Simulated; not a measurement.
C2HClF2Ge: molecular dynamics

- system: C2HClF2Ge
- method: RKS BLYP/def2-SVP

The geometry comes from this level: PBE0-D4/def2-TZVP. Figures and captions count atoms from 1; the log counts them from 0 in places.

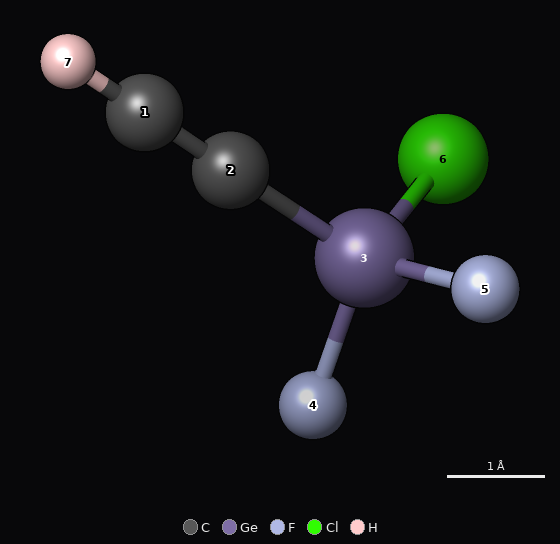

**Figure 1.** The starting structure (ball-and-stick view, seen at a tilt; atoms are numbered from 1 in the order of the input). Sticks mark near contacts. Bond lengths as drawn: Cl–Ge 2.10 Å, C–C 1.20 Å, C–Ge 1.87 Å, C–H 1.07 Å and F–Ge 1.71 Å.

Input file:
```yaml
crystal:
  periodic: [false, false, false]
  atoms:
    - {symbol: C, position_ang: [1.175890, -1.548757, 0.720148]}
    - {symbol: C, position_ang: [0.498010, -0.664102, 0.269280]}
    - {symbol: Ge, position_ang: [-0.555923, 0.719417, -0.405910]}
    - {symbol: F, position_ang: [-1.954925, 0.088023, -1.158148]}
    - {symbol: F, position_ang: [0.283220, 1.560399, -1.634859]}
    - {symbol: Cl, position_ang: [-1.162900, 2.112761, 1.047908]}
    - {symbol: H, position_ang: [1.777729, -2.335641, 1.115882]}
basis:
  gaussian: {orbitals: def2-SVP}
hamiltonian: {xc: {name: BLYP}}
md: {timestep: 0.5 fs, n_steps: 20, ensemble: nvt_langevin, temperature: 1500, initial_velocities: maxwell_boltzmann, friction: 0.01, seed: 185}
```

Hardware: 4 threads of Arm Neoverse V1, 23 GiB of memory available, shared host.

Run as:
```bash
dft run in.yaml --threads 4 --pin off --events-out ev --progress --plain --max-ram 10444MiB
```

Output:
```
Functional definition: BLYP
  name "BLYP"
  cite "Becke, Phys. Rev. A 38, 3098 (1988) doi:10.1103/PhysRevA.38.3098"
  cite "Lee, Yang & Parr, Phys. Rev. B 37, 785 (1988) doi:10.1103/PhysRevB.37.785"
  parameter beta = 0.0042
  parameter a = 0.04918
  parameter b = 0.132
  parameter c = 0.2533
  parameter d = 0.349
  exchange = b88_x(beta = beta)
  correlation = lyp_c(a = a, b = b, c = c, d = d)
1216 factors; their error is unknown
mean field evaluation 1: about -76539.9591 eV, gradient 6.9e1 eV
mean field evaluation 2: about -76514.8188 eV, gradient 1.4e2 eV
mean field evaluation 4: about -76548.7099 eV, gradient 1.7e1 eV
mean field evaluation 8: about -76549.4067 eV, gradient 2.4e-1 eV
mean field evaluation 16: about -76549.3332 eV, gradient 3.0e-4 eV
mean field -76549.33317408 eV, -2813.1361071458 hartree, gradient 6.6e-5 eV, S^2 0.000000; 0 other end points of the search recorded, 0 dependent functions left out
the calculation of the forces begins
reference -76549.33348560 eV, -2813.1361185941 hartree; 40, 40 occupied and 71, 71 virtual orbitals, 1216 factors
md step     0: t =     0.00 fs  T =  1285.7 K  F+E_penalty+E_count = -76549.33317408 eV  E_kin = 1.163340 eV  (29 SCF iters)
these checks for a lower state are left out or cut short: starts, cluster_reference, orbital_swaps, neighbouring_geometries, increment
1216 factors; their error is unknown
mean field -76549.28441321 eV, -2813.1343152169 hartree, gradient 7.5e-5 eV, S^2 0.000000; 0 other end points of the search recorded, 0 dependent functions left out
[... from here on the field's lines of each further geometry are left out, up to the last ...]
md step     1: t =     0.50 fs  T =  1128.3 K  F+E_penalty+E_count = -76549.28441321 eV  E_kin = 1.020880 eV  (28 SCF iters)
md step     2: t =     1.00 fs  T =  1018.9 K  F+E_penalty+E_count = -76549.19652505 eV  E_kin = 0.921909 eV  (28 SCF iters)
md step     3: t =     1.50 fs  T =   891.9 K  F+E_penalty+E_count = -76549.10773262 eV  E_kin = 0.806984 eV  (28 SCF iters)
md step     4: t =     2.00 fs  T =   870.4 K  F+E_penalty+E_count = -76549.07511519 eV  E_kin = 0.787534 eV  (28 SCF iters)
md step     5: t =     2.50 fs  T =   904.2 K  F+E_penalty+E_count = -76549.10979681 eV  E_kin = 0.818102 eV  (27 SCF iters)
md step     6: t =     3.00 fs  T =  1006.2 K  F+E_penalty+E_count = -76549.17036878 eV  E_kin = 0.910426 eV  (28 SCF iters)
md step     7: t =     3.50 fs  T =  1121.6 K  F+E_penalty+E_count = -76549.22617840 eV  E_kin = 1.014841 eV  (28 SCF iters)
md step     8: t =     4.00 fs  T =  1153.5 K  F+E_penalty+E_count = -76549.24981083 eV  E_kin = 1.043748 eV  (29 SCF iters)
md step     9: t =     4.50 fs  T =  1131.0 K  F+E_penalty+E_count = -76549.23630978 eV  E_kin = 1.023344 eV  (30 SCF iters)
md step    10: t =     5.00 fs  T =  1130.6 K  F+E_penalty+E_count = -76549.19995888 eV  E_kin = 1.022987 eV  (32 SCF iters)
md step    11: t =     5.50 fs  T =  1057.2 K  F+E_penalty+E_count = -76549.15492296 eV  E_kin = 0.956600 eV  (33 SCF iters)
md step    12: t =     6.00 fs  T =  1048.6 K  F+E_penalty+E_count = -76549.10877310 eV  E_kin = 0.948832 eV  (32 SCF iters)
md step    13: t =     6.50 fs  T =   953.4 K  F+E_penalty+E_count = -76549.06437976 eV  E_kin = 0.862687 eV  (33 SCF iters)
md step    14: t =     7.00 fs  T =   868.4 K  F+E_penalty+E_count = -76549.03605967 eV  E_kin = 0.785768 eV  (32 SCF iters)
md step    15: t =     7.50 fs  T =   964.4 K  F+E_penalty+E_count = -76549.03125219 eV  E_kin = 0.872605 eV  (32 SCF iters)
md step    16: t =     8.00 fs  T =   910.9 K  F+E_penalty+E_count = -76549.03596208 eV  E_kin = 0.824187 eV  (32 SCF iters)
md step    17: t =     8.50 fs  T =   920.7 K  F+E_penalty+E_count = -76549.03876825 eV  E_kin = 0.833049 eV  (32 SCF iters)
md step    18: t =     9.00 fs  T =   894.3 K  F+E_penalty+E_count = -76549.03974506 eV  E_kin = 0.809190 eV  (31 SCF iters)
md step    19: t =     9.50 fs  T =   851.8 K  F+E_penalty+E_count = -76549.03440277 eV  E_kin = 0.770753 eV  (29 SCF iters)
the calculation of the forces begins
reference -76549.01343872 eV, -2813.1243570882 hartree; 40, 40 occupied and 71, 71 virtual orbitals, 1216 factors
1216 factors; their error is unknown
mean field -76549.01312458 eV, -2813.1243455435 hartree, gradient 1.7e-5 eV, S^2 0.000000; 1 other end points of the search recorded, 0 dependent functions left out
the calculation of the forces begins
reference -76549.01343872 eV, -2813.1243570882 hartree; 40, 40 occupied and 71, 71 virtual orbitals, 1216 factors
md step    20: t =    10.00 fs  T =   874.9 K  F+E_penalty+E_count = -76549.01312458 eV  E_kin = 0.791626 eV  (30 SCF iters)
```

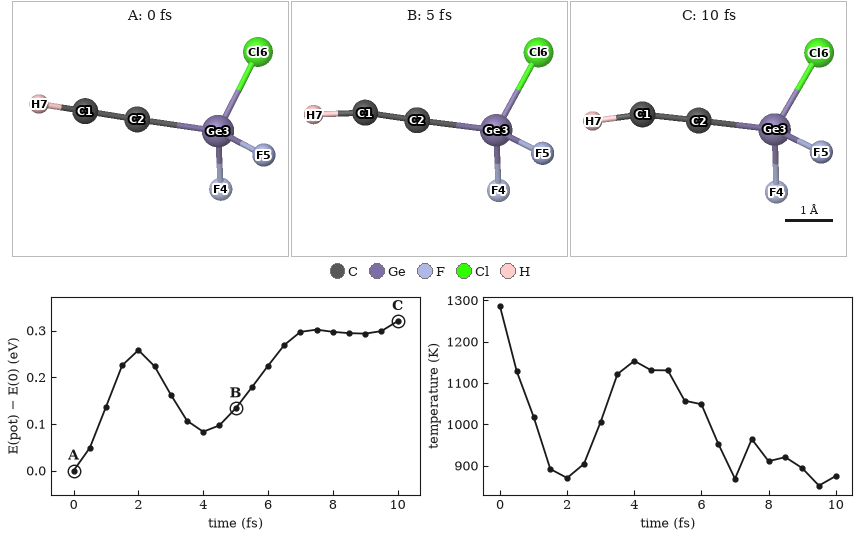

**Figure 2.** Frames of the molecular dynamics (ball-and-stick, seen at a tilt) above the curves, on which the letters mark them. The trajectory kept here has 21 frames over 10 fs. The temperature starts at 1286 K, ranges from 852 to 1286 K and averages 952 K over the second half. The potential energy ends 0.320 eV above its first value. After an unweighted best fit of the last frame on the first, the root-mean-square displacement is 0.14 Å, and H7 has moved furthest (0.23 Å).

```
Total energy: -76549.01343872 eV, -2813.1243570882 hartree
Atom 0 at     1.180572    -1.577752     0.650584 Å, force    -2.246263     2.234925    -1.541031 eV/Å
Atom 1 at     0.537327    -0.586388     0.186058 Å, force     2.786488    -4.291957     2.295605 eV/Å
Atom 2 at    -0.600243     0.708855    -0.361877 Å, force     0.268836     1.052129    -2.912608 eV/Å
Atom 3 at    -1.993775     0.024072    -1.192675 Å, force     0.293740     0.195117     0.312385 eV/Å
Atom 4 at     0.353911     1.581426    -1.618523 Å, force    -0.826792    -0.539402     0.653853 eV/Å
Atom 5 at    -1.158336     2.192559     0.974482 Å, force    -0.586335     0.915712     1.092013 eV/Å
Atom 6 at     1.499113    -2.592941     0.900541 Å, force     0.310325     0.433476     0.099784 eV/Å
Dipole moment:     0.175480    -0.439465     0.494785 e Å
```

Trajectory as extended XYZ (Å, eV, eV/Å), 21 frames, from step=0 to step=20:
```
7
Properties=species:S:1:pos:R:3:forces:R:3 step=0 time_fs=0.0 energy=-76549.33317 temperature=1285.7
C     1.1759   -1.5488    0.7201    1.0237  -1.3373   0.6766
C     0.4980   -0.6641    0.2693   -1.0409   1.3573  -0.6958
Ge   -0.5559    0.7194   -0.4059    0.3200  -0.3480   0.4276
F    -1.9549    0.0880   -1.1581   -0.9036  -0.4277  -0.5065
F     0.2832    1.5604   -1.6349    0.5537   0.5310  -0.8168
Cl   -1.1629    2.1128    1.0479   -0.2797   0.6517   0.6994
H     1.7777   -2.3356    1.1159    0.3268  -0.4271   0.2155
7
Properties=species:S:1:pos:R:3:forces:R:3 step=1 time_fs=0.5 energy=-76549.28441 temperature=1128.3
C     1.1776   -1.5475    0.7153    0.2055  -0.3108   0.1467
C     0.5013   -0.6637    0.2649   -1.1102   1.4690  -0.7234
Ge   -0.5575    0.7181   -0.4029    0.3738  -0.2995   0.2382
F    -1.9560    0.0845   -1.1581   -0.8551  -0.4053  -0.4780
F     0.2877    1.5618   -1.6321    0.4751   0.4605  -0.7232
Cl   -1.1622    2.1153    1.0437   -0.3017   0.6796   0.7425
H     1.7407   -2.3251    1.0941    1.2126  -1.5934   0.7973
7
Properties=species:S:1:pos:R:3:forces:R:3 step=2 time_fs=1.0 energy=-76549.19653 temperature=1018.9
C     1.1785   -1.5465    0.7110   -0.5564   0.7549  -0.3698
C     0.5045   -0.6631    0.2604   -1.1668   1.5700  -0.7440
Ge   -0.5589    0.7167   -0.4000    0.4016  -0.2517   0.0527
F    -1.9574    0.0810   -1.1583   -0.7913  -0.3760  -0.4411
F     0.2921    1.5633   -1.6292    0.4013   0.3951  -0.6381
Cl   -1.1614    2.1178    1.0400   -0.3218   0.7025   0.7799
H     1.7064   -2.3187    1.0739    2.0334  -2.7948   1.3602
7
Properties=species:S:1:pos:R:3:forces:R:3 step=3 time_fs=1.5 energy=-76549.10773 temperature=891.9
C     1.1795   -1.5453    0.7073   -1.0674   1.5742  -0.7335
C     0.5076   -0.6624    0.2564   -1.2268   1.6821  -0.7682
Ge   -0.5603    0.7153   -0.3971    0.4207  -0.2047  -0.1292
F    -1.9591    0.0773   -1.1590   -0.7178  -0.3419  -0.3978
F     0.2963    1.5649   -1.6264    0.3268   0.3293  -0.5527
Cl   -1.1604    2.1204    1.0368   -0.3400   0.7199   0.8102
H     1.6763   -2.3199    1.0562    2.6044  -3.7589   1.7712
7
Properties=species:S:1:pos:R:3:forces:R:3 step=4 time_fs=2.0 energy=-76549.07511 temperature=870.4
C     1.1806   -1.5438    0.7036   -1.0795   1.7039  -0.7585
C     0.5108   -0.6613    0.2530   -1.3060   1.8205  -0.8052
Ge   -0.5619    0.7141   -0.3941    0.4478  -0.1614  -0.3168
F    -1.9608    0.0736   -1.1599   -0.6431  -0.3071  -0.3528
F     0.3004    1.5667   -1.6240    0.2481   0.2598  -0.4615
Cl   -1.1596    2.1231    1.0335   -0.3595   0.7400   0.8419
H     1.6531   -2.3321    1.0425    2.6921  -4.0557   1.8530
7
Properties=species:S:1:pos:R:3:forces:R:3 step=5 time_fs=2.5 energy=-76549.10980 temperature=904.2
C     1.1820   -1.5420    0.6996   -0.6361   1.0749  -0.4554
C     0.5139   -0.6600    0.2496   -1.3989   1.9715  -0.8479
Ge   -0.5637    0.7131   -0.3910    0.4893  -0.1150  -0.5043
F    -1.9622    0.0698   -1.1609   -0.5790  -0.2760  -0.3112
F     0.3041    1.5682   -1.6224    0.1662   0.1886  -0.3649
Cl   -1.1591    2.1263    1.0303   -0.3787   0.7598   0.8717
H     1.6376   -2.3546    1.0324    2.3372  -3.6038   1.6121
7
Properties=species:S:1:pos:R:3:forces:R:3 step=6 time_fs=3.0 energy=-76549.17037 temperature=1006.2
C     1.1831   -1.5398    0.6951    0.0526  -0.0538   0.0333
C     0.5169   -0.6583    0.2463   -1.5281   2.1637  -0.9108
Ge   -0.5658    0.7123   -0.3877    0.5373  -0.0653  -0.6932
F    -1.9631    0.0658   -1.1620   -0.5207  -0.2456  -0.2706
F     0.3076    1.5697   -1.6214    0.0811   0.1157  -0.2629
Cl   -1.1587    2.1299    1.0273   -0.3970   0.7780   0.8982
H     1.6277   -2.3835    1.0233    1.7747  -2.6927   1.2060
7
Properties=species:S:1:pos:R:3:forces:R:3 step=7 time_fs=3.5 energy=-76549.22618 temperature=1121.6
C     1.1842   -1.5375    0.6899    0.7987  -1.4168   0.5738
C     0.5199   -0.6558    0.2428   -1.6264   2.3098  -0.9529
Ge   -0.5678    0.7117   -0.3845    0.5760  -0.0120  -0.8812
F    -1.9639    0.0617   -1.1634   -0.4618  -0.2143  -0.2287
F     0.3109    1.5711   -1.6206   -0.0014   0.0471  -0.1657
Cl   -1.1585    2.1337    1.0241   -0.4154   0.7959   0.9233
H     1.6201   -2.4189    1.0162    1.1303  -1.5097   0.7315
7
Properties=species:S:1:pos:R:3:forces:R:3 step=8 time_fs=4.0 energy=-76549.24981 temperature=1153.5
C     1.1854   -1.5355    0.6847    1.4254  -2.7215   1.0462
C     0.5227   -0.6523    0.2391   -1.6505   2.3517  -0.9484
Ge   -0.5699    0.7113   -0.3817    0.6061   0.0500  -1.0682
F    -1.9649    0.0577   -1.1653   -0.4024  -0.1823  -0.1862
F     0.3145    1.5728   -1.6200   -0.0828  -0.0190  -0.0730
Cl   -1.1581    2.1377    1.0208   -0.4342   0.8132   0.9472
H     1.6122   -2.4586    1.0116    0.5383  -0.2921   0.2824
7
Properties=species:S:1:pos:R:3:forces:R:3 step=9 time_fs=4.5 energy=-76549.23631 temperature=1131.0
C     1.1863   -1.5345    0.6800    1.7870  -3.6674   1.3443
C     0.5252   -0.6480    0.2353   -1.5611   2.2352  -0.8702
Ge   -0.5723    0.7108   -0.3792    0.6309   0.1271  -1.2544
F    -1.9662    0.0540   -1.1674   -0.3451  -0.1517  -0.1446
F     0.3179    1.5746   -1.6196   -0.1649  -0.0857   0.0194
Cl   -1.1578    2.1418    1.0173   -0.4521   0.8280   0.9681
H     1.6033   -2.4975    1.0077    0.1052   0.7146  -0.0627
7
Properties=species:S:1:pos:R:3:forces:R:3 step=10 time_fs=5.0 energy=-76549.19996 temperature=1130.6
C     1.1872   -1.5346    0.6754    1.8892  -4.2153   1.4696
C     0.5272   -0.6429    0.2316   -1.3504   1.9490  -0.7133
Ge   -0.5749    0.7102   -0.3769    0.6489   0.2250  -1.4301
F    -1.9677    0.0511   -1.1696   -0.2983  -0.1278  -0.1079
F     0.3206    1.5763   -1.6196   -0.2421  -0.1488   0.1063
Cl   -1.1577    2.1466    1.0134   -0.4674   0.8378   0.9844
H     1.5930   -2.5333    1.0041   -0.1800   1.4802  -0.3090
7
Properties=species:S:1:pos:R:3:forces:R:3 step=11 time_fs=5.5 energy=-76549.15492 temperature=1057.2
C     1.1882   -1.5357    0.6709    1.8140  -4.4419   1.4652
C     0.5293   -0.6374    0.2280   -1.0727   1.5631  -0.5116
Ge   -0.5776    0.7096   -0.3745    0.6677   0.3306  -1.6066
F    -1.9693    0.0487   -1.1718   -0.2551  -0.1067  -0.0729
F     0.3233    1.5781   -1.6199   -0.3201  -0.2137   0.1949
Cl   -1.1577    2.1516    1.0093   -0.4825   0.8480   1.0009
H     1.5829   -2.5637    0.9991   -0.3512   2.0205  -0.4699
7
Properties=species:S:1:pos:R:3:forces:R:3 step=12 time_fs=6.0 energy=-76549.10877 temperature=1048.6
C     1.1889   -1.5381    0.6670    1.6237  -4.4429   1.3739
C     0.5311   -0.6322    0.2245   -0.7496   1.1059  -0.2793
Ge   -0.5804    0.7091   -0.3721    0.6737   0.4182  -1.7892
F    -1.9714    0.0460   -1.1744   -0.1973  -0.0778  -0.0293
F     0.3261    1.5797   -1.6202   -0.3969  -0.2759   0.2806
Cl   -1.1577    2.1563    1.0052   -0.4986   0.8613   1.0198
H     1.5731   -2.5903    0.9936   -0.4550   2.4112  -0.5765
7
Properties=species:S:1:pos:R:3:forces:R:3 step=13 time_fs=6.5 energy=-76549.06438 temperature=953.4
C     1.1892   -1.5413    0.6638    1.3342  -4.2490   1.2091
C     0.5324   -0.6271    0.2202   -0.3610   0.5487  -0.0028
Ge   -0.5833    0.7087   -0.3700    0.6579   0.4937  -1.9600
F    -1.9738    0.0430   -1.1770   -0.1355  -0.0451   0.0171
F     0.3287    1.5804   -1.6202   -0.4626  -0.3244   0.3498
Cl   -1.1580    2.1610    1.0012   -0.5137   0.8736   1.0369
H     1.5633   -2.6137    0.9885   -0.5194   2.7025  -0.6501
7
Properties=species:S:1:pos:R:3:forces:R:3 step=14 time_fs=7.0 energy=-76549.03606 temperature=868.4
C     1.1895   -1.5451    0.6612    0.9363  -3.8061   0.9477
C     0.5334   -0.6218    0.2152    0.0925  -0.1081   0.3191
Ge   -0.5861    0.7085   -0.3682    0.6299   0.5767  -2.1130
F    -1.9761    0.0402   -1.1795   -0.0813  -0.0153   0.0584
F     0.3313    1.5808   -1.6204   -0.5210  -0.3640   0.4079
Cl   -1.1585    2.1658    0.9972   -0.5256   0.8809   1.0483
H     1.5540   -2.6299    0.9810   -0.5309   2.8358  -0.6685
7
Properties=species:S:1:pos:R:3:forces:R:3 step=15 time_fs=7.5 energy=-76549.03125 temperature=964.4
C     1.1896   -1.5498    0.6590    0.4046  -3.0525   0.5653
C     0.5333   -0.6160    0.2099    0.6379  -0.9004   0.7026
Ge   -0.5887    0.7082   -0.3666    0.5711   0.6814  -2.2731
F    -1.9788    0.0375   -1.1822   -0.0183   0.0193   0.1042
F     0.3342    1.5813   -1.6207   -0.5799  -0.4042   0.4662
Cl   -1.1588    2.1706    0.9934   -0.5354   0.8840   1.0548
H     1.5440   -2.6369    0.9690   -0.4800   2.7724  -0.6199
7
Properties=species:S:1:pos:R:3:forces:R:3 step=16 time_fs=8.0 energy=-76549.03596 temperature=910.9
C     1.1891   -1.5552    0.6575   -0.1969  -2.0800   0.1086
C     0.5329   -0.6096    0.2043    1.2304  -1.7748   1.1210
Ge   -0.5912    0.7081   -0.3652    0.4879   0.7905  -2.4378
F    -1.9818    0.0348   -1.1850    0.0530   0.0586   0.1537
F     0.3376    1.5817   -1.6207   -0.6367  -0.4402   0.5187
Cl   -1.1590    2.1752    0.9896   -0.5461   0.8896   1.0624
H     1.5347   -2.6366    0.9548   -0.3915   2.5563  -0.5265
7
Properties=species:S:1:pos:R:3:forces:R:3 step=17 time_fs=8.5 energy=-76549.03877 temperature=920.7
C     1.1881   -1.5608    0.6565   -0.7675  -1.0561  -0.3413
C     0.5331   -0.6033    0.1990    1.7579  -2.5771   1.5030
Ge   -0.5935    0.7083   -0.3639    0.4121   0.8769  -2.5925
F    -1.9849    0.0320   -1.1874    0.1243   0.0985   0.2015
F     0.3417    1.5818   -1.6205   -0.6911  -0.4716   0.5639
Cl   -1.1590    2.1795    0.9857   -0.5585   0.9009   1.0745
H     1.5266   -2.6314    0.9409   -0.2772   2.2284  -0.4092
7
Properties=species:S:1:pos:R:3:forces:R:3 step=18 time_fs=9.0 energy=-76549.03975 temperature=894.3
C     1.1866   -1.5667    0.6551   -1.3023   0.0137  -0.7702
C     0.5340   -0.5976    0.1941    2.1890  -3.2587   1.8240
Ge   -0.5958    0.7082   -0.3630    0.3512   0.9485  -2.7251
F    -1.9881    0.0291   -1.1897    0.1922   0.1362   0.2463
F     0.3458    1.5820   -1.6200   -0.7430  -0.5015   0.6042
Cl   -1.1588    2.1839    0.9818   -0.5690   0.9074   1.0824
H     1.5178   -2.6215    0.9269   -0.1180   1.7543  -0.2617
7
Properties=species:S:1:pos:R:3:forces:R:3 step=19 time_fs=9.5 energy=-76549.03440 temperature=851.8
C     1.1841   -1.5724    0.6531   -1.7924   1.1186  -1.1715
C     0.5357   -0.5921    0.1899    2.5177  -3.8115   2.0797
Ge   -0.5980    0.7083   -0.3624    0.3047   1.0085  -2.8243
F    -1.9911    0.0266   -1.1914    0.2472   0.1668   0.2822
F     0.3498    1.5819   -1.6193   -0.7866  -0.5233   0.6321
Cl   -1.1585    2.1882    0.9782   -0.5770   0.9091   1.0857
H     1.5079   -2.6078    0.9126    0.0864   1.1318  -0.0839
7
Properties=species:S:1:pos:R:3:forces:R:3 step=20 time_fs=10.0 energy=-76549.01312 temperature=874.9
C     1.1806   -1.5778    0.6506   -2.2463   2.2349  -1.5410
C     0.5373   -0.5864    0.1861    2.7865  -4.2920   2.2956
Ge   -0.6002    0.7089   -0.3619    0.2688   1.0521  -2.9126
F    -1.9938    0.0241   -1.1927    0.2937   0.1951   0.3124
F     0.3539    1.5814   -1.6185   -0.8268  -0.5394   0.6539
Cl   -1.1583    2.1926    0.9745   -0.5863   0.9157   1.0920
H     1.4991   -2.5929    0.9005    0.3103   0.4335   0.0998
```

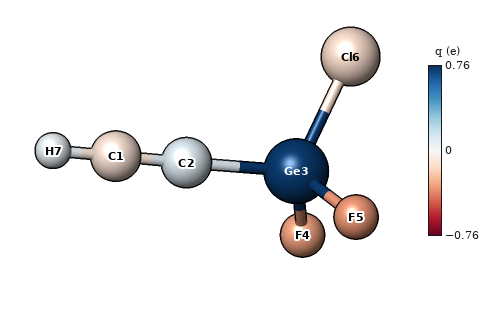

**Figure 3.** Mulliken charges, as the colour of each atom (ball-and-stick view, seen at a tilt; atoms are numbered from 1 in the order of the input). By element: C −0.10 to +0.09, Ge +0.72, F −0.33 to −0.31, Cl −0.13 and H +0.05 e.

Summary:

```json
{"quantity": "outcome", "value": "finished"}
{"quantity": "mean temperature over the second half", "value": "952 K"}
{"quantity": "trajectory", "value": "20 steps, 10 fs"}
{"quantity": "ensemble", "value": "nvt_langevin"}
{"quantity": "temperature in the input", "value": "1500 K"}
{"quantity": "time step", "value": "0.5 fs"}
{"quantity": "potential energy (last step)", "value": "−76549.0134 eV"}
{"quantity": "SCF solution under orbital rotations (last step)", "value": "stable"}
{"quantity": "largest force (length of the vector) (last step)", "value": "5.608 eV/Å"}
{"quantity": "dipole moment (last step)", "value": "3.29 D"}
{"quantity": "wall time", "value": "23 s (CPU time 85 s)"}
{"quantity": "peak memory", "value": "0.43 GiB"}
```

Remarks:

So short a trajectory is not equilibrated. The logged temperature at the start can lie below the typed one, since it is counted over all degrees of freedom. The temperature stays far from the 1500 K of the thermostat over the second half: the run isn't equilibrated.
